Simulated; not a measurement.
**Molecular dynamics of CH₃FSSiZn (part 1 of 3)**

CH₃FSSiZn, computed with RKS r2SCAN-d3bjatm/6-31G*.

The geometry comes from this level: PBE0-D4/def2-TZVP. Figures and captions count atoms from 1; the log counts them from 0 in places.

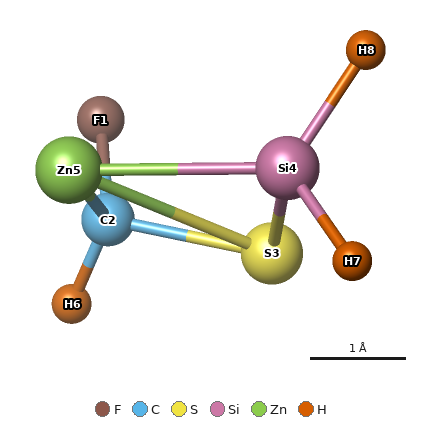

Fig. 1: The starting structure (ball-and-stick view, seen at a tilt; atoms are numbered from 1 in the order of the input). Sticks mark near contacts.

**Results in brief**

- outcome: finished
- mean temperature over the second half: 222 K
- trajectory: 50 steps, 25 fs
- ensemble: nve
- temperature in the input: 500 K
- time step: 0.5 fs
- potential energy (last step): −70920.8356 eV
- mean-field energy (last step): −70920.7736 eV
- dispersion energy (last step): −0.0620 eV
- SCF solution under orbital rotations (last step): stable
- largest force (length of the vector) (last step): 1.117 eV/Å
- dipole moment (last step): 3.61 D
- hardware: 4 threads of AMD EPYC, 15 GiB of memory available, shared host
- wall time: 55 s (CPU time 3.4 min)
- peak memory: 0.23 GiB

**Notes**

So short a trajectory is not equilibrated.

**Input**
```yaml
crystal:
  periodic: [false, false, false]
  atoms:
    - {symbol: F, position_ang: [0.186408, 0.713449, 2.330841]}
    - {symbol: C, position_ang: [0.518027, 1.047908, 1.035366]}
    - {symbol: S, position_ang: [1.104350, -0.400695, 0.091388]}
    - {symbol: Si, position_ang: [-0.628206, -0.937572, -1.135987]}
    - {symbol: Zn, position_ang: [-1.080428, 1.190209, -0.204425]}
    - {symbol: H, position_ang: [1.342846, 1.759935, 1.078186]}
    - {symbol: H, position_ang: [-0.146809, -1.186568, -2.522009]}
    - {symbol: H, position_ang: [-1.296188, -2.186675, -0.673359]}
basis:
  gaussian: {orbitals: "6-31G*"}
hamiltonian: {xc: {name: r2SCAN}, dispersion: d3bjatm}
md: {timestep: 0.5 fs, n_steps: 50, ensemble: nve, temperature: 500, initial_velocities: maxwell_boltzmann, seed: 444}
```

Launch command:
```bash
dft run in.yaml --threads 4 --pin off --events-out ev --progress --plain --max-ram 10444MiB
```

**The program's output**
```
Functional definition: r2SCAN
  name "r2SCAN"
  cite "Furness, Kaplan, Ning, Perdew & Sun, J. Phys. Chem. Lett. 11, 8208 (2020) doi:10.1021/acs.jpclett.0c02405"
  cite "Furness, Kaplan, Ning, Perdew & Sun, J. Phys. Chem. Lett. 11, 9248 (2020) doi:10.1021/acs.jpclett.0c03077"
  parent r2scan
  parameter k0 = 0.174
  parameter k1 = 0.065
  parameter a1 = 4.9479
  exchange = r2scan_x(k0 = k0, k1 = k1, a1 = a1)
  correlation = r2scan_c
1221 factors; their error is unknown
mean field evaluation 1: about -70915.8939 eV, gradient 5.0e1 eV
mean field evaluation 2: about -70895.6599 eV, gradient 1.0e2 eV
mean field evaluation 4: about -70920.8675 eV, gradient 8.7e0 eV
mean field evaluation 8: about -70921.0540 eV, gradient 2.2e-1 eV
mean field evaluation 16: about -70920.9778 eV, gradient 1.7e-3 eV
mean field -70920.97782798 eV, -2606.2978632129 hartree, gradient 1.3e-5 eV, S^2 0.000000; 0 other end points of the search recorded, 0 dependent functions left out
the calculation of the forces begins
reference -70920.97784091 eV, -2606.2978636882 hartree; 39, 39 occupied and 71, 71 virtual orbitals, 1221 factors
md step     0: t =     0.00 fs  T =   500.0 K  F+E_penalty+E_count = -70921.03950612 eV  E_kin = 0.387780 eV  conserved = -70920.65172613 eV  (31 SCF iters)
these checks for a lower state are left out or cut short: starts, cluster_reference, orbital_swaps, neighbouring_geometries, increment
1221 factors; their error is unknown
mean field -70920.97381540 eV, -2606.2977157534 hartree, gradient 1.2e-5 eV, S^2 0.000000; 0 other end points of the search recorded, 0 dependent functions left out
the calculation of the forces begins
reference -70920.97382832 eV, -2606.2977162281 hartree; 39, 39 occupied and 71, 71 virtual orbitals, 1221 factors
md step     1: t =     0.50 fs  T =   494.9 K  F+E_penalty+E_count = -70921.03549608 eV  E_kin = 0.383787 eV  conserved = -70920.65170868 eV  (34 SCF iters)
[... from here on the SCF iterations and repeated set-up lines of each step are left out, up to the last step ...]
md step     2: t =     1.00 fs  T =   483.0 K  F+E_penalty+E_count = -70921.02622933 eV  E_kin = 0.374591 eV  conserved = -70920.65163796 eV  (33 SCF iters)
md step     3: t =     1.50 fs  T =   465.8 K  F+E_penalty+E_count = -70921.01280767 eV  E_kin = 0.361276 eV  conserved = -70920.65153202 eV  (34 SCF iters)
md step     4: t =     2.00 fs  T =   445.5 K  F+E_penalty+E_count = -70920.99688995 eV  E_kin = 0.345474 eV  conserved = -70920.65141616 eV  (34 SCF iters)
md step     5: t =     2.50 fs  T =   424.2 K  F+E_penalty+E_count = -70920.98029968 eV  E_kin = 0.328985 eV  conserved = -70920.65131503 eV  (34 SCF iters)
md step     6: t =     3.00 fs  T =   404.1 K  F+E_penalty+E_count = -70920.96463588 eV  E_kin = 0.313388 eV  conserved = -70920.65124749 eV  (34 SCF iters)
md step     7: t =     3.50 fs  T =   386.5 K  F+E_penalty+E_count = -70920.95097047 eV  E_kin = 0.299747 eV  conserved = -70920.65122374 eV  (34 SCF iters)
md step     8: t =     4.00 fs  T =   371.9 K  F+E_penalty+E_count = -70920.93968308 eV  E_kin = 0.288439 eV  conserved = -70920.65124449 eV  (34 SCF iters)
md step     9: t =     4.50 fs  T =   359.9 K  F+E_penalty+E_count = -70920.93045484 eV  E_kin = 0.279155 eV  conserved = -70920.65130013 eV  (34 SCF iters)
md step    10: t =     5.00 fs  T =   349.5 K  F+E_penalty+E_count = -70920.92242280 eV  E_kin = 0.271050 eV  conserved = -70920.65137248 eV  (34 SCF iters)
md step    11: t =     5.50 fs  T =   339.2 K  F+E_penalty+E_count = -70920.91446995 eV  E_kin = 0.263033 eV  conserved = -70920.65143737 eV  (32 SCF iters)
md step    12: t =     6.00 fs  T =   327.7 K  F+E_penalty+E_count = -70920.90560181 eV  E_kin = 0.254131 eV  conserved = -70920.65147075 eV  (33 SCF iters)
md step    13: t =     6.50 fs  T =   314.4 K  F+E_penalty+E_count = -70920.89532137 eV  E_kin = 0.243864 eV  conserved = -70920.65145720 eV  (34 SCF iters)
md step    14: t =     7.00 fs  T =   299.8 K  F+E_penalty+E_count = -70920.88387871 eV  E_kin = 0.232484 eV  conserved = -70920.65139455 eV  (33 SCF iters)
md step    15: t =     7.50 fs  T =   284.9 K  F+E_penalty+E_count = -70920.87228287 eV  E_kin = 0.220982 eV  conserved = -70920.65130096 eV  (33 SCF iters)
md step    16: t =     8.00 fs  T =   271.8 K  F+E_penalty+E_count = -70920.86200434 eV  E_kin = 0.210793 eV  conserved = -70920.65121140 eV  (34 SCF iters)
md step    17: t =     8.50 fs  T =   262.1 K  F+E_penalty+E_count = -70920.85443581 eV  E_kin = 0.203273 eV  conserved = -70920.65116291 eV  (34 SCF iters)
md step    18: t =     9.00 fs  T =   256.8 K  F+E_penalty+E_count = -70920.85032689 eV  E_kin = 0.199150 eV  conserved = -70920.65117697 eV  (33 SCF iters)
md step    19: t =     9.50 fs  T =   255.6 K  F+E_penalty+E_count = -70920.84946071 eV  E_kin = 0.198213 eV  conserved = -70920.65124813 eV  (34 SCF iters)
md step    20: t =    10.00 fs  T =   257.1 K  F+E_penalty+E_count = -70920.85073787 eV  E_kin = 0.199390 eV  conserved = -70920.65134753 eV  (33 SCF iters)
md step    21: t =    10.50 fs  T =   259.4 K  F+E_penalty+E_count = -70920.85261513 eV  E_kin = 0.201177 eV  conserved = -70920.65143862 eV  (33 SCF iters)
md step    22: t =    11.00 fs  T =   260.7 K  F+E_penalty+E_count = -70920.85366664 eV  E_kin = 0.202173 eV  conserved = -70920.65149377 eV  (34 SCF iters)
md step    23: t =    11.50 fs  T =   259.8 K  F+E_penalty+E_count = -70920.85301339 eV  E_kin = 0.201510 eV  conserved = -70920.65150368 eV  (34 SCF iters)
md step    24: t =    12.00 fs  T =   256.6 K  F+E_penalty+E_count = -70920.85047902 eV  E_kin = 0.199003 eV  conserved = -70920.65147576 eV  (34 SCF iters)
md step    25: t =    12.50 fs  T =   251.5 K  F+E_penalty+E_count = -70920.84648420 eV  E_kin = 0.195057 eV  conserved = -70920.65142736 eV  (33 SCF iters)
md step    26: t =    13.00 fs  T =   245.5 K  F+E_penalty+E_count = -70920.84178354 eV  E_kin = 0.190406 eV  conserved = -70920.65137750 eV  (34 SCF iters)
md step    27: t =    13.50 fs  T =   239.6 K  F+E_penalty+E_count = -70920.83716693 eV  E_kin = 0.185826 eV  conserved = -70920.65134101 eV  (33 SCF iters)
md step    28: t =    14.00 fs  T =   234.5 K  F+E_penalty+E_count = -70920.83321461 eV  E_kin = 0.181887 eV  conserved = -70920.65132771 eV  (33 SCF iters)
md step    29: t =    14.50 fs  T =   230.5 K  F+E_penalty+E_count = -70920.83014434 eV  E_kin = 0.178803 eV  conserved = -70920.65134086 eV  (34 SCF iters)
md step    30: t =    15.00 fs  T =   227.4 K  F+E_penalty+E_count = -70920.82776419 eV  E_kin = 0.176389 eV  conserved = -70920.65137471 eV  (34 SCF iters)
md step    31: t =    15.50 fs  T =   224.5 K  F+E_penalty+E_count = -70920.82553946 eV  E_kin = 0.174118 eV  conserved = -70920.65142123 eV  (34 SCF iters)
md step    32: t =    16.00 fs  T =   220.8 K  F+E_penalty+E_count = -70920.82274606 eV  E_kin = 0.171281 eV  conserved = -70920.65146527 eV  (34 SCF iters)
md step    33: t =    16.50 fs  T =   215.6 K  F+E_penalty+E_count = -70920.81871456 eV  E_kin = 0.167226 eV  conserved = -70920.65148827 eV  (34 SCF iters)
md step    34: t =    17.00 fs  T =   208.4 K  F+E_penalty+E_count = -70920.81312022 eV  E_kin = 0.161647 eV  conserved = -70920.65147317 eV  (34 SCF iters)
md step    35: t =    17.50 fs  T =   199.6 K  F+E_penalty+E_count = -70920.80624511 eV  E_kin = 0.154834 eV  conserved = -70920.65141135 eV  (34 SCF iters)
md step    36: t =    18.00 fs  T =   190.6 K  F+E_penalty+E_count = -70920.79910139 eV  E_kin = 0.147790 eV  conserved = -70920.65131089 eV  (34 SCF iters)
md step    37: t =    18.50 fs  T =   183.2 K  F+E_penalty+E_count = -70920.79329528 eV  E_kin = 0.142096 eV  conserved = -70920.65119906 eV  (34 SCF iters)
md step    38: t =    19.00 fs  T =   179.8 K  F+E_penalty+E_count = -70920.79058862 eV  E_kin = 0.139472 eV  conserved = -70920.65111688 eV  (32 SCF iters)
md step    39: t =    19.50 fs  T =   182.0 K  F+E_penalty+E_count = -70920.79226081 eV  E_kin = 0.141159 eV  conserved = -70920.65110203 eV  (34 SCF iters)
md step    40: t =    20.00 fs  T =   190.0 K  F+E_penalty+E_count = -70920.79853653 eV  E_kin = 0.147368 eV  conserved = -70920.65116853 eV  (33 SCF iters)
md step    41: t =    20.50 fs  T =   202.5 K  F+E_penalty+E_count = -70920.80837772 eV  E_kin = 0.157080 eV  conserved = -70920.65129737 eV  (34 SCF iters)
md step    42: t =    21.00 fs  T =   217.0 K  F+E_penalty+E_count = -70920.81977793 eV  E_kin = 0.168333 eV  conserved = -70920.65144495 eV  (33 SCF iters)
md step    43: t =    21.50 fs  T =   230.6 K  F+E_penalty+E_count = -70920.83043030 eV  E_kin = 0.178866 eV  conserved = -70920.65156418 eV  (34 SCF iters)
md step    44: t =    22.00 fs  T =   240.9 K  F+E_penalty+E_count = -70920.83845605 eV  E_kin = 0.186832 eV  conserved = -70920.65162394 eV  (33 SCF iters)
md step    45: t =    22.50 fs  T =   246.6 K  F+E_penalty+E_count = -70920.84289598 eV  E_kin = 0.191279 eV  conserved = -70920.65161724 eV  (33 SCF iters)
md step    46: t =    23.00 fs  T =   247.9 K  F+E_penalty+E_count = -70920.84383331 eV  E_kin = 0.192276 eV  conserved = -70920.65155726 eV  (34 SCF iters)
md step    47: t =    23.50 fs  T =   245.9 K  F+E_penalty+E_count = -70920.84219632 eV  E_kin = 0.190726 eV  conserved = -70920.65146988 eV  (34 SCF iters)
md step    48: t =    24.00 fs  T =   242.4 K  F+E_penalty+E_count = -70920.83937301 eV  E_kin = 0.187993 eV  conserved = -70920.65138018 eV  (34 SCF iters)
md step    49: t =    24.50 fs  T =   239.2 K  F+E_penalty+E_count = -70920.83679839 eV  E_kin = 0.185488 eV  conserved = -70920.65131014 eV  (34 SCF iters)
these checks for a lower state are left out or cut short: starts, cluster_reference, orbital_swaps, neighbouring_geometries, increment
1221 factors; their error is unknown
mean field -70920.77355683 eV, -2606.2903563865 hartree, gradient 1.0e-5 eV, S^2 0.000000; 0 other end points of the search recorded, 0 dependent functions left out
the calculation of the forces begins
reference -70920.77356966 eV, -2606.2903568583 hartree; 39, 39 occupied and 71, 71 virtual orbitals, 1221 factors
1221 factors; their error is unknown
mean field evaluation 416: about -70915.7898 eV, gradient 5.2e1 eV
mean field -70920.77355683 eV, -2606.2903563865 hartree, gradient 1.5e-5 eV, S^2 0.000000; 1 other end points of the search recorded, 0 dependent functions left out
the calculation of the forces begins
reference -70920.77356966 eV, -2606.2903568583 hartree; 39, 39 occupied and 71, 71 virtual orbitals, 1221 factors
md step    50: t =    25.00 fs  T =   237.7 K  F+E_penalty+E_count = -70920.83560130 eV  E_kin = 0.184328 eV  conserved = -70920.65127372 eV  (33 SCF iters)
```

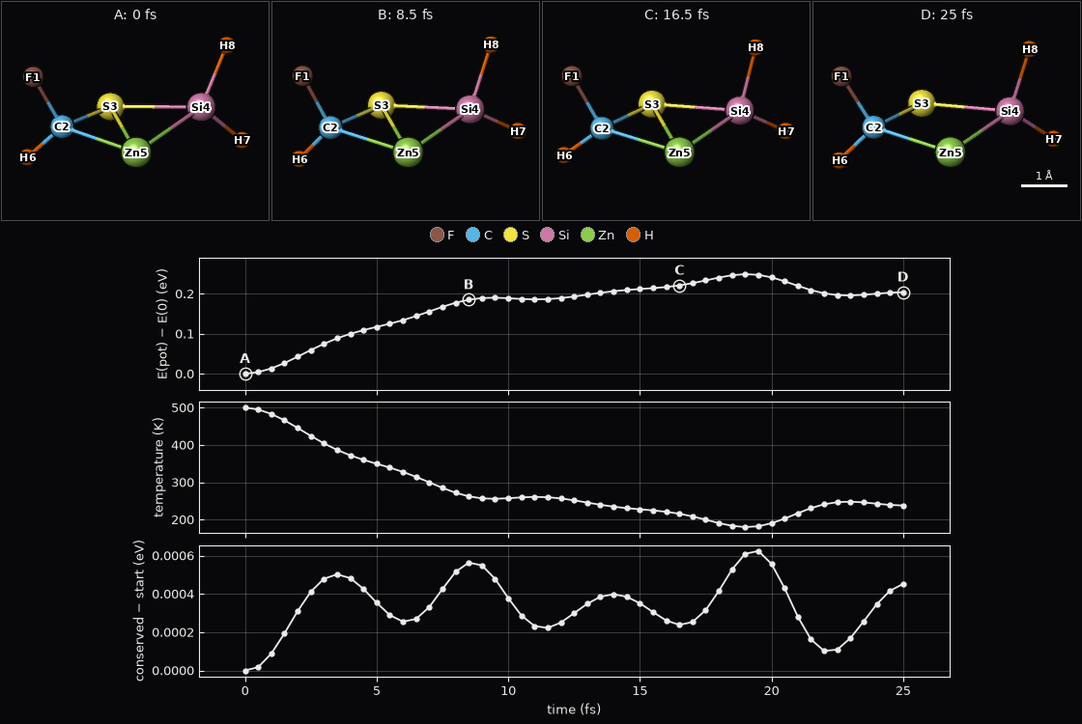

Fig. 2: Frames of the molecular dynamics (ball-and-stick, seen at a tilt) above the curves, on which the letters mark them. The trajectory kept here has 51 frames over 25 fs. The temperature starts at 500 K, ranges from 180 to 500 K and averages 222 K over the second half. The potential energy ends 0.204 eV above its first value. The conserved quantity stays within 0.00062 eV. After an unweighted best fit of the last frame on the first, the root-mean-square displacement is 0.14 Å, and H8 has moved furthest (0.28 Å).

```
Total energy: -70920.83561414 eV, -2606.2926369507 hartree
Atom 0 at     0.294471     0.704167     2.364118 Å, force    -0.357942     0.301033    -0.067262 eV/Å
Atom 1 at     0.469727     1.082195     1.045126 Å, force     0.753784     0.362122    -0.008311 eV/Å
Atom 2 at     1.111358    -0.462605     0.133736 Å, force    -0.042093     0.575087    -0.109329 eV/Å
Atom 3 at    -0.602654    -0.825745    -1.134960 Å, force    -0.551594    -0.913066    -0.145709 eV/Å
Atom 4 at    -1.114115     1.163368    -0.240016 Å, force     0.819340     0.365052     0.666290 eV/Å
Atom 5 at     1.321854     1.831049     1.046287 Å, force    -0.796453    -0.701497    -0.077285 eV/Å
Atom 6 at    -0.127141    -1.220536    -2.510711 Å, force    -0.231893    -0.028043     0.318047 eV/Å
Atom 7 at    -1.505920    -1.863116    -0.463267 Å, force     0.406850     0.039312    -0.576442 eV/Å
Dipole moment:    -0.466883     0.471769    -0.353927 e Å
```

**Trajectory as extended XYZ (Å, eV, eV/Å), 51 frames, from step=0 to step=50**
```
8
Properties=species:S:1:pos:R:3:forces:R:3 step=0 time_fs=0.0 energy=-70921.03951 temperature=500.0
F     0.1864    0.7134    2.3308   -0.0840  -0.0952   0.2053
C     0.5180    1.0479    1.0354   -0.6913   0.4268  -0.3263
S     1.1043   -0.4007    0.0914    0.2859  -0.2850  -0.1852
Si   -0.6282   -0.9376   -1.1360   -0.3118   0.3970   0.1090
Zn   -1.0804    1.1902   -0.2044    0.6431  -0.4618   0.1948
H     1.3428    1.7599    1.0782    0.1175   0.0830   0.0068
H    -0.1468   -1.1866   -2.5220    0.0516  -0.0044  -0.0516
H    -1.2962   -2.1867   -0.6734   -0.0110  -0.0604   0.0471
8
Properties=species:S:1:pos:R:3:forces:R:3 step=1 time_fs=0.5 energy=-70921.03550 temperature=494.9
F     0.1884    0.7124    2.3321   -0.0273  -0.0402   0.1769
C     0.5204    1.0496    1.0380   -0.5727   0.5186  -0.4273
S     1.1036   -0.4025    0.0921    0.3038  -0.2486  -0.1643
Si   -0.6266   -0.9344   -1.1359   -0.3012   0.4268   0.1020
Zn   -1.0820    1.1898   -0.2056    0.6783  -0.4450   0.2252
H     1.3526    1.7654    1.0665   -0.0807  -0.0826   0.0892
H    -0.1539   -1.2040   -2.5183    0.0846   0.0258  -0.1011
H    -1.2886   -2.1774   -0.6700   -0.0847  -0.1548   0.0994
8
Properties=species:S:1:pos:R:3:forces:R:3 step=2 time_fs=1.0 energy=-70921.02623 temperature=483.0
F     0.1905    0.7113    2.3334    0.0269   0.0136   0.1481
C     0.5226    1.0514    1.0406   -0.4607   0.5993  -0.5289
S     1.1029   -0.4044    0.0929    0.3217  -0.2111  -0.1427
Si   -0.6249   -0.9311   -1.1359   -0.2895   0.4505   0.0864
Zn   -1.0835    1.1893   -0.2068    0.7116  -0.4275   0.2548
H     1.3621    1.7707    1.0550   -0.2680  -0.2372   0.1734
H    -0.1607   -1.2213   -2.5149    0.1135   0.0563  -0.1414
H    -1.2812   -2.1686   -0.6664   -0.1556  -0.2438   0.1504
```
